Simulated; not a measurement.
# Si6N: the cost of one run

Program: an electronic-structure code. Level of theory: DFT PBE, scalar-relativistic, plane waves, PAW. These are calculated values, not measurements.

2 further runs of the same task are left out: 2 set aside as unsound or not needed.

### 1 The structure to begin with

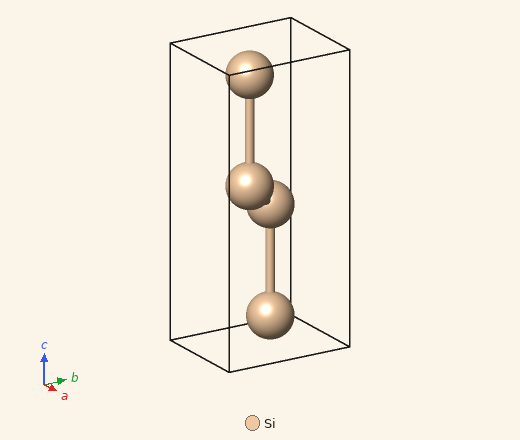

Start, viewed slightly off an axis; silicon light orange.

As a file:

```cif
data_structure
_symmetry_space_group_name_H-M 'P 1'
_symmetry_Int_Tables_number 1
_cell_length_a 3.8313
_cell_length_b 3.8313
_cell_length_c 6.3326
_cell_angle_alpha 90.000
_cell_angle_beta 90.000
_cell_angle_gamma 120.000
_cell_volume 80.50
loop_
_atom_site_label
_atom_site_type_symbol
_atom_site_fract_x
_atom_site_fract_y
_atom_site_fract_z
_atom_site_occupancy
Si1 Si 0.33333 0.66667 0.06301 1
Si2 Si 0.66667 0.33333 0.56301 1
Si3 Si 0.33333 0.66667 0.43699 1
Si4 Si 0.66667 0.33333 0.93699 1
```

The structure comes from the Materials Project (structure only).

### 6 Setting up the map

Atoms count from 1 in the order of the input.

N is moved over the surface cell; relaxed at each place: the height of the adsorbate's atoms; substrate rigid; the origin of the map has the adsorbate above Si6.

The axes are (1) position of N7 along the first surface vector, from above Si6: 6 values from 0.000 to 0.833, periodic; (2) position of N7 along the second surface vector, from above Si6: 6 values from 0.000 to 0.833, periodic.

Relaxed at each point: the height of the adsorbate's atoms; substrate rigid. Points are written as (first, second).

The two vectors of the plane (Å): (3.851, 0.000, 0.000); (-1.926, 3.335, 0.000).

(The set-up runs are not shown.)

### 7 The run at (0/6, 2/6) of the map's two axes

input.yaml

```yaml
crystal:
  lattice:
    - [3.8512806261, 0.0, 0.0]
    - [-1.9256403131, 3.3353068593, 0.0]
    - [0.0, 0.0, 22.5327139716]
  atoms:
    - { symbol: Si, position: [0.6666666667, 0.3333333333, 0.1775196723] }
    - { symbol: Si, position: [0.3333333333, 0.6666666667, 0.213073034] }
    - { symbol: Si, position: [0.3333333333, 0.6666666667, 0.3187592658] }
    - { symbol: Si, position: [0.6666666667, 0.3333333333, 0.3526875901] }
    - { symbol: Si, position: [0.6666666667, 0.3333333333, 0.4598337302] }
    - { symbol: Si, position: [0.3333333333, 0.6666666667, 0.4896309422] }
    - { symbol: "N", position: [0.3333333333, 1.0, 0.5447046845], spin: 3.0 }
basis:
  ecutwfc: 420
kpoints:
  mp_grid: { grid: [9, 9, 1] }
hamiltonian:
  xc: pbe
scf:
  occupations: { method: gaussian, width: 0.05 }
output:
  forces: true
  eigenvalues: true
  populations: true
magnetization:
  spin_polarized: true
relax:
  adjacent_minimum: "off"
  f_tol: 0.025
  max_steps: 16
  constraints: [{ sites: [0, 1, 2, 3, 4, 5] }, { sites: [6], fix: xy }]
efield:
  axis: 3
  dipole_correction: true
  ramp_width: 0.04
```

Launch:

```console
dft run input.yaml --threads 1 --pin off --max-ram 3072MiB --backend cpu --events-out ev --progress --plain --runs-dir out
```

What time and memory should one allow on 1 thread of AMD EPYC 9R45 (Zen 5), shared host?

About 2.7 min, with a peak of 0.85 GiB.
